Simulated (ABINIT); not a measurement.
# GaN (P6_3mc): one start, several treatments of the self-energy, part 2 of 2

Aim: compare treatments of exchange, screening and correlation for the gap of GaN (P6_3mc).

ABINIT 10.8.3; PBE and many-body steps on it, plane waves. Known limits of the many-body steps: not at the basis limit; exchange with frozen shells missing; no spin-orbit coupling.

So far. Step 6 (G0W0, von der Linden-Horsch plasmon pole): Against G0W0 in ABINIT (6×6×4 mesh, 80 bands, screening to 152.4 eV, Godby-Needs plasmon pole), the gap moves by −0.076 eV. Step 7 (G0W0, Engel-Farid plasmon pole): Against G0W0 in ABINIT (6×6×4 mesh, 80 bands, screening to 152.4 eV, Godby-Needs plasmon pole), the gap moves by −0.052 eV.

The database entry behind the starting cell differs from later determinations by our own check (about 0.3 % short, ideal inner coordinate), so it need not match the best structure at ambient conditions.

## (8) One-shot Hartree-Fock

This step: one-shot Hartree-Fock on PBE, plane waves, norm-conserving pseudopotentials.

run.abi

```
acell 3*1.0 Angstrom
rprim 
  3.179999999980 0.000000000005 0.000000000000
  -1.589999999994 2.753960784015 0.000000000000
  0.000000000000 0.000000000000 5.166000000000
ntypat 2
znucl 31 7
natom 4
typat 1 1 2 2
xred 
  0.333333333333 0.666666666667 0.000000000000
  0.666666666667 0.333333333333 0.500000000000
  0.333333333333 0.666666666667 0.375000000000
  0.666666666667 0.333333333333 0.875000000000
pp_dirpath "pseudos"
pseudos "Ga.upf, N.upf"
ecut 36
ngkpt 6 6 4
nshiftk 1
shiftk 0 0 0
kptopt 1
chksymbreak 0
istwfk *1
occopt 1
irdwfk 1
optdriver 4
nband 22
gwcalctyp 5
ecutsigx 36
symsigma 1
nkptgw 1
kptgw 
  0.0000000000 0.0000000000 0.0000000000
bdgw 
  17 20
ixc_sigma 40
fftgw 31
indata_prefix "in"
outdata_prefix "out"
tmpdata_prefix "tmp"
```

Run with:

```
OMP_NUM_THREADS=1 mpirun -n 4 abinit run.abi > log
```

The log of the run:

```text
.Version 10.8.3 of ABINIT. v10.8.2 released Aug 2026.

 Symmetries : space group P6_3 m c (#186); Bravais hP (primitive hexag.)
[... echo of the input left out ...]
== DATASET  1 ==================================================================
-   mpi_nproc: 4, omp_nthreads: 1 (-1 if OMP is not activated)

--- !DatasetInfo
iteration_state: {dtset: 1, }
dimensions: {natom: 4, nkpt: 21, mband: 22, nsppol: 1, nspinor: 1, nspden: 1, mpw: 3168, }
cutoff_energies: {ecut:  36.0, pawecutdg:  -1.0, }
[...]
18   5.475 -18.404 -21.332   0.000   1.000   0.000 -21.332  -2.929   2.547
       19   7.481 -13.955 -10.011   0.000   1.000   0.000 -10.011   3.944  11.425
       20   9.813 -13.421  -8.681   0.000   1.000   0.000  -8.681   4.741  14.553

== END DATASET(S) ==============================================================
================================================================================

 -outvars: echo values of variables after computation  --------
           etotal      0.0000000000E+00
            nband          22
             nkpt          21
          spgroup         186
 [... the other variables as echoed above ...]

 Calculation completed.
```

Wall time 2.9 s (4 MPI ranks of Arm Neoverse V1, shared host); peak memory 0.2 GiB.

This step gave:

* quasiparticle gap on the points computed: 8.878 eV
* starting gap on the mesh: 2.006 eV
* k of the valence top: 0, 0, 0
* k of the conduction bottom: 0, 0, 0
* least direct quasiparticle gap on the computed points: 8.878 eV

Against G0W0 in ABINIT (6×6×4 mesh, 80 bands, screening to 152.4 eV, Godby-Needs plasmon pole), the gap moves by +6.577 eV.

## (9) Screening, 6×6×4 mesh, 80 bands, screening to 152.4 eV

This step: RPA screening on PBE, plane waves, norm-conserving pseudopotentials.

Edit run.abi of step 8 so:

```diff
@@ -25,14 +25,14 @@
 irdwfk 1
-optdriver 4
-nband 22
-gwcalctyp 5
-ecutsigx 36
-symsigma 1
-nkptgw 1
-kptgw 
-  0.0000000000 0.0000000000 0.0000000000
-bdgw 
-  17 20
-ixc_sigma 40
-fftgw 31
+optdriver 3
+nband 80
+ecuteps 5.6
+inclvkb 2
+awtr 1
+symchi 1
+gwcalctyp 2
+nfreqre 16
+freqremax 40 eV
+nfreqim 8
+spmeth 1
+nomegasf 120
 indata_prefix "in"
```

The log of the run:

```text
.Version 10.8.3 of ABINIT. v10.8.2 released Aug 2026.

 Symmetries : space group P6_3 m c (#186); Bravais hP (primitive hexag.)
[... echo of the input left out ...]
== DATASET  1 ==================================================================
-   mpi_nproc: 4, omp_nthreads: 1 (-1 if OMP is not activated)

--- !DatasetInfo
iteration_state: {dtset: 1, }
dimensions: {natom: 4, nkpt: 21, mband: 80, nsppol: 1, nspinor: 1, nspden: 1, mpw: 3168, }
cutoff_energies: {ecut:  36.0, pawecutdg:  -1.0, }
electrons: {nelect:   3.60000000E+01, charge:   0.00000000E+00, occopt:   1.00000000E+00, tsmear:   1.00000000E-02, }

 SCREENING: Calculation of the susceptibility and dielectric matrices

 Based on a program developped by R.W. Godby, V. Olevano, G. Onida, and L. Reining.
 Incorporated in ABINIT by V. Olevano, G.-M. Rignanese, and M. Torrent.
.Using double precision arithmetic ; gwpc =  8

[... cell and pseudopotentials left out ...]
--------------------------------------------------------------------------------

 ==== K-mesh for the wavefunctions ====
 Number of points in the irreducible wedge :    21
[... list of points left out ...]
 Together with 12 symmetry operations and time-reversal symmetry
 yields   144 points in the full Brillouin Zone.

 ==== Q-mesh for the screening function ====
 Number of points in the irreducible wedge :    21
[... list of points left out ...]
 Together with 12 symmetry operations and time-reversal symmetry
 yields   144 points in the full Brillouin Zone.

 setmesh: FFT mesh size selected  =    20x   20x   40
          total number of points  =        16000

 vcoul_init : cutoff-mode = AUXILIARY_FUNCTION
 q-points for optical limit:   1
     1)      0.000010    0.000020    0.000030

- screening: taking advantage of time-reversal symmetry
- Maximum band index for partially occupied states nbvw = 18
- Remaining bands to be divided among processors   nbcw = 62
- Number of bands treated by each node ~15

 Number of electrons calculated from density =   36.0000; Expected =   36.0000
 average of density, n =  0.117914
 r_s =    1.2651
 omega_plasma =   33.1237 [eV]

 calculating chi0 at frequencies [eV] :
  1    0.000000E+00    0.000000E+00
  2    2.666667E+00    0.000000E+00
  3    5.333333E+00    0.000000E+00
[...]
23    0.000000E+00    8.436031E+01
 24    0.000000E+00    1.187802E+02

--------------------------------------------------------------------------------
  q-point number  1        q = ( 0.000000, 0.000000, 0.000000) [r.l.u.]
--------------------------------------------------------------------------------
[... chi0 elements left out ...]
  [... further frequencies ...]

 No. of calculated frequencies >  15, stop printing
 For q-point:  0.000010 0.000020 0.000030
  dielectric constant =   5.8080
  dielectric constant without local fields =   6.2519

  Average fulfillment of the sum rule on Im[epsilon] for q-point    1 :     48.13  [%]
[... wings left out ...]
  q-point number  2        q = ( 0.166667, 0.000000, 0.000000) [r.l.u.]
--------------------------------------------------------------------------------
[... chi0 elements left out ...]
  [... further frequencies ...]

 No. of calculated frequencies >  15, stop printing
  Average fulfillment of the sum rule on Im[epsilon] for q-point    2 :     62.44  [%]

 [... 19 further q-points ...]
```

It took 4.1 min on 4 MPI ranks; peak memory 1.3 GiB.

Numbers from this step:

```
ε∞ with local fields, on this mesh, along the program's q direction : 5.808
the same without local fields                                       : 6.252
plasma frequency                                                    : 33.12 eV
plane waves in the screening matrix                                 : 197
```

## (10) G0W0, contour deformation

This step: G0W0 on PBE, plane waves, norm-conserving pseudopotentials.

Edit run.abi of step 9 so:

```diff
@@ -25,14 +25,14 @@
 irdwfk 1
-optdriver 3
+optdriver 4
 nband 80
+gwcalctyp 2
+ecutsigx 36
+symsigma 1
+nkptgw 1
+kptgw 
+  0.0000000000 0.0000000000 0.0000000000
+bdgw 
+  17 20
 ecuteps 5.6
-inclvkb 2
-awtr 1
-symchi 1
-gwcalctyp 2
-nfreqre 16
-freqremax 40 eV
-nfreqim 8
-spmeth 1
-nomegasf 120
+irdscr 1
 indata_prefix "in"
```

The log of the run:

```text
.Version 10.8.3 of ABINIT. v10.8.2 released Aug 2026.

 Symmetries : space group P6_3 m c (#186); Bravais hP (primitive hexag.)
[... echo of the input left out ...]
== DATASET  1 ==================================================================
-   mpi_nproc: 4, omp_nthreads: 1 (-1 if OMP is not activated)

--- !DatasetInfo
iteration_state: {dtset: 1, }
dimensions: {natom: 4, nkpt: 21, mband: 80, nsppol: 1, nspinor: 1, nspden: 1, mpw: 3168, }
cutoff_energies: {ecut:  36.0, pawecutdg:  -1.0, }
[...]
18   5.475 -18.404 -21.332   3.210   0.779  -0.283 -18.184   0.219   5.695
[...]
20   9.813 -13.421  -8.681  -3.963   0.817  -0.224 -12.786   0.635  10.448
       20   0.000   0.000   0.000  -0.000   0.000   0.000  -0.000  -0.000  -0.000

== END DATASET(S) ==============================================================
================================================================================

 -outvars: echo values of variables after computation  --------
           etotal      0.0000000000E+00
            nband          80
             nkpt          21
          spgroup         186
 [... the other variables as echoed above ...]

 Calculation completed.
```

Wall time 5.5 s (4 MPI ranks); peak memory 1.1 GiB.

This step gave:

| Property | Result |
| --- | --- |
| G0W0 gap on the points computed | 2.326 eV |
| starting gap on the mesh | 2.006 eV |
| k of the valence top | 0, 0, 0 |
| k of the conduction bottom | 0, 0, 0 |
| least direct G0W0 gap on the computed points | 2.326 eV |

Against G0W0 in ABINIT (6×6×4 mesh, 80 bands, screening to 152.4 eV, Godby-Needs plasmon pole), the gap moves by +0.025 eV.

## (11) Screening, 6×6×4 mesh, 80 bands, screening to 152.4 eV

This step: RPA screening on PBE, plane waves, norm-conserving pseudopotentials.

Edit run.abi of step 10 so:

```diff
@@ -25,14 +25,11 @@
 irdwfk 1
-optdriver 4
+optdriver 3
 nband 80
-gwcalctyp 2
-ecutsigx 36
-symsigma 1
-nkptgw 1
-kptgw 
-  0.0000000000 0.0000000000 0.0000000000
-bdgw 
-  17 20
 ecuteps 5.6
-irdscr 1
+inclvkb 2
+awtr 1
+symchi 1
+gwcalctyp 1
+nfreqre 0
+nfreqim 16
 indata_prefix "in"
```

The log of the run:

```text
.Version 10.8.3 of ABINIT. v10.8.2 released Aug 2026.

 Symmetries : space group P6_3 m c (#186); Bravais hP (primitive hexag.)
[... echo of the input left out ...]
== DATASET  1 ==================================================================
-   mpi_nproc: 4, omp_nthreads: 1 (-1 if OMP is not activated)

--- !DatasetInfo
iteration_state: {dtset: 1, }
dimensions: {natom: 4, nkpt: 21, mband: 80, nsppol: 1, nspinor: 1, nspden: 1, mpw: 3168, }
cutoff_energies: {ecut:  36.0, pawecutdg:  -1.0, }
[...]
No. of calculated frequencies >  15, stop printing
 For q-point:  0.000010 0.000020 0.000030
  dielectric constant =   5.7735
  dielectric constant without local fields =   6.2146

  Average fulfillment of the sum rule on Im[epsilon] for q-point    1 :     48.13  [%]
[... wings left out ...]
  q-point number  2        q = ( 0.166667, 0.000000, 0.000000) [r.l.u.]
--------------------------------------------------------------------------------
[... chi0 elements left out ...]
  [... further frequencies ...]

 No. of calculated frequencies >  15, stop printing
  Average fulfillment of the sum rule on Im[epsilon] for q-point    2 :     62.44  [%]

 [... 19 further q-points ...]
```

Run time: 8.9 min. Hardware: 4 MPI ranks; peak memory 1.2 GiB; 36 min of CPU time.

This step gave:

```
ε∞ with local fields, on this mesh, along the program's q direction : 5.774
the same without local fields                                       : 6.215
plasma frequency                                                    : 33.12 eV
plane waves in the screening matrix                                 : 197
```

## (12) G0W0, analytic continuation

This step: G0W0 on PBE, plane waves, norm-conserving pseudopotentials.

Edit run.abi of step 11 so:

```diff
@@ -25,11 +25,16 @@
 irdwfk 1
-optdriver 3
+optdriver 4
 nband 80
+gwcalctyp 1
+ecutsigx 36
+symsigma 1
+nkptgw 1
+kptgw 
+  0.0000000000 0.0000000000 0.0000000000
+bdgw 
+  17 20
 ecuteps 5.6
-inclvkb 2
-awtr 1
-symchi 1
-gwcalctyp 1
-nfreqre 0
-nfreqim 16
+irdscr 1
+nomegasi 12
+omegasimax 25 eV
 indata_prefix "in"
```

The log of the run:

```text
.Version 10.8.3 of ABINIT. v10.8.2 released Aug 2026.

 Symmetries : space group P6_3 m c (#186); Bravais hP (primitive hexag.)
[... echo of the input left out ...]
== DATASET  1 ==================================================================
-   mpi_nproc: 4, omp_nthreads: 1 (-1 if OMP is not activated)

--- !DatasetInfo
iteration_state: {dtset: 1, }
dimensions: {natom: 4, nkpt: 21, mband: 80, nsppol: 1, nspinor: 1, nspden: 1, mpw: 3168, }
cutoff_energies: {ecut:  36.0, pawecutdg:  -1.0, }
[...]
18  -1.003 -18.404 -21.332   3.219   0.764  -0.308 -18.181   0.223  -0.780
[...]
20   3.335 -13.421  -8.681  -3.956   0.821  -0.217 -12.778   0.643   3.978
       20   0.000   0.000   0.000  -0.022  -0.009  -0.014  -0.026  -0.026  -0.026

== END DATASET(S) ==============================================================
================================================================================

 -outvars: echo values of variables after computation  --------
           etotal      0.0000000000E+00
            nband          80
             nkpt          21
          spgroup         186
 [... the other variables as echoed above ...]

 Calculation completed.
```

Run time: 7 s. Hardware: 4 MPI ranks; peak memory 1.2 GiB; 28 s of CPU time.

This step gave:

| Property | Result |
| --- | --- |
| G0W0 gap on the points computed | 2.303 eV |
| starting gap on the mesh | 2.006 eV |
| k of the valence top | 0, 0, 0 |
| k of the conduction bottom | 0, 0, 0 |
| least direct G0W0 gap on the computed points | 2.303 eV |

Against G0W0 in ABINIT (6×6×4 mesh, 80 bands, screening to 152.4 eV, Godby-Needs plasmon pole), the gap moves by +0.002 eV.

## (13) The runs together

Times are wall times on 4 MPI ranks of Arm Neoverse V1, shared host, good to a factor of about two. A run's time includes the screening step that it read.

| run | mesh | bands | screening cutoff (eV) | DFT gap (eV) | gap on the mesh (eV) | direct (eV) | ε∞ used | time |
| --- | --- | --- | --- | --- | --- | --- | --- | --- |
| G0W0, Godby-Needs plasmon pole | 6×6×4 | 80 | 152.4 | 2.006 | 2.301 | 2.301 | 5.77 | 2.4 min |
| G0W0, Hybertsen-Louie plasmon pole | 6×6×4 | 80 | 152.4 | 2.006 | 2.347 | 2.347 | 5.77 | 2.4 min |
| G0W0, von der Linden-Horsch plasmon pole | 6×6×4 | 80 | 152.4 | 2.006 | 2.225 | 2.225 | 5.77 | 2.4 min |
| G0W0, Engel-Farid plasmon pole | 6×6×4 | 80 | 152.4 | 2.006 | 2.249 | 2.249 | 5.77 | 2.4 min |
| one-shot Hartree-Fock | 6×6×4 | - | - | 2.006 | 8.878 | 8.878 | - | 2.9 s |
| G0W0, contour deformation | 6×6×4 | 80 | 152.4 | 2.006 | 2.326 | 2.326 | 5.81 | 4.2 min |
| G0W0, analytic continuation | 6×6×4 | 80 | 152.4 | 2.006 | 2.303 | 2.303 | 5.77 | 9 min |

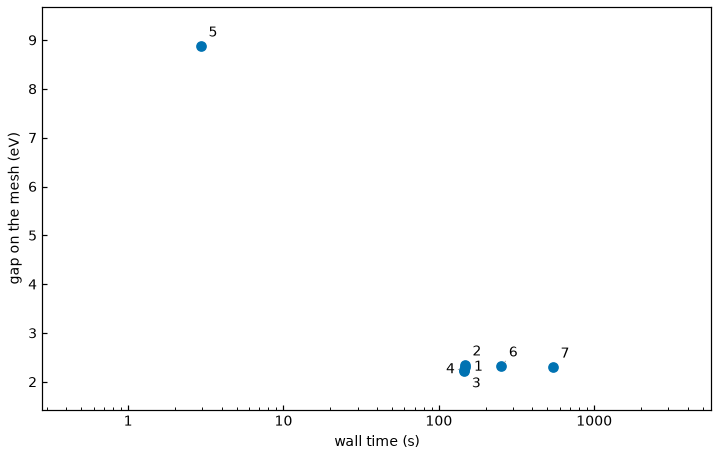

Result against wall time. Points are numbered: 1 G0W0, Godby-Needs plasmon ; 2 G0W0, Hybertsen-Louie plas; 3 G0W0, von der Linden-Horsc; 4 G0W0, Engel-Farid plasmon ; 5 one-shot Hartree-Fock; 6 G0W0, contour deformation; 7 G0W0, analytic continuatio.

## (14) What came out

```
G0W0, Godby-Needs plasmon pole           : 2.301 eV
G0W0, Hybertsen-Louie plasmon pole       : 2.347 eV
G0W0, von der Linden-Horsch plasmon pole : 2.225 eV
G0W0, Engel-Farid plasmon pole           : 2.249 eV
one-shot Hartree-Fock                    : 8.878 eV
G0W0, contour deformation                : 2.326 eV
G0W0, analytic continuation              : 2.303 eV
known limits                             : not at the basis limit; exchange with frozen shells missing; no spin-orbit coupling
```

**Reading.** G0W0, Hybertsen-Louie plasmon pole: +0.046 eV against G0W0, Godby-Needs plasmon pole. G0W0, von der Linden-Horsch plasmon pole: −0.076 eV against G0W0, Godby-Needs plasmon pole. G0W0, Engel-Farid plasmon pole: −0.052 eV against G0W0, Godby-Needs plasmon pole. One-shot Hartree-Fock: +6.577 eV against G0W0, Godby-Needs plasmon pole. G0W0, contour deformation: +0.025 eV against G0W0, Godby-Needs plasmon pole. G0W0, analytic continuation: +0.002 eV against G0W0, Godby-Needs plasmon pole. Bare exchange alone opens the gap to 8.88 eV; against G0W0, correlation takes back 6.58 eV. Bands and cutoff are finite, so the gap is not at the basis limit. The miss can reach some tenths of an eV and take either sign; the mesh is an error of its own. In the G0W0 runs levels were corrected at 1 k point alone, so a gap called «on the mesh» is the least over those, and an edge elsewhere would be missed. The norm-conserving file of at least one element keeps a d shell over frozen s and p shells of the same row. Exchange with those shells is missing from the self-energy, an error of 0.3 to 0.9 eV in cases checked, whose sign depends on which edge lies on those atoms. The many-body steps are scalar-relativistic: spin-orbit coupling is not in them.

[Paths, hosts, dates, memory and timing lines, banners, echoed tables and standing remarks are left out of the program output.]

[Logs are printed without paths, hosts, clocks, repeated set-up lines and the standing remarks that a program may print on its own settings, such as how far it seeks lower states.]

[Runs of the session that timed out or met a known fault of the program may be left out.]

[Hosts, paths, dates, database ids (printed as entryN), source tags and the programs' standing remarks are cut or masked in the printed files.]

[G0W0 gaps are taken among the corrected bands and points alone; a level outside them can change the order at an edge.]

[Where the unnamed code stands beside ABINIT at settings called matched, ABINIT's density can come from a denser mesh and the files from another edition; pairs whose starting gaps differed by over 0.03 eV were left out, so agreement reads better than it is.]
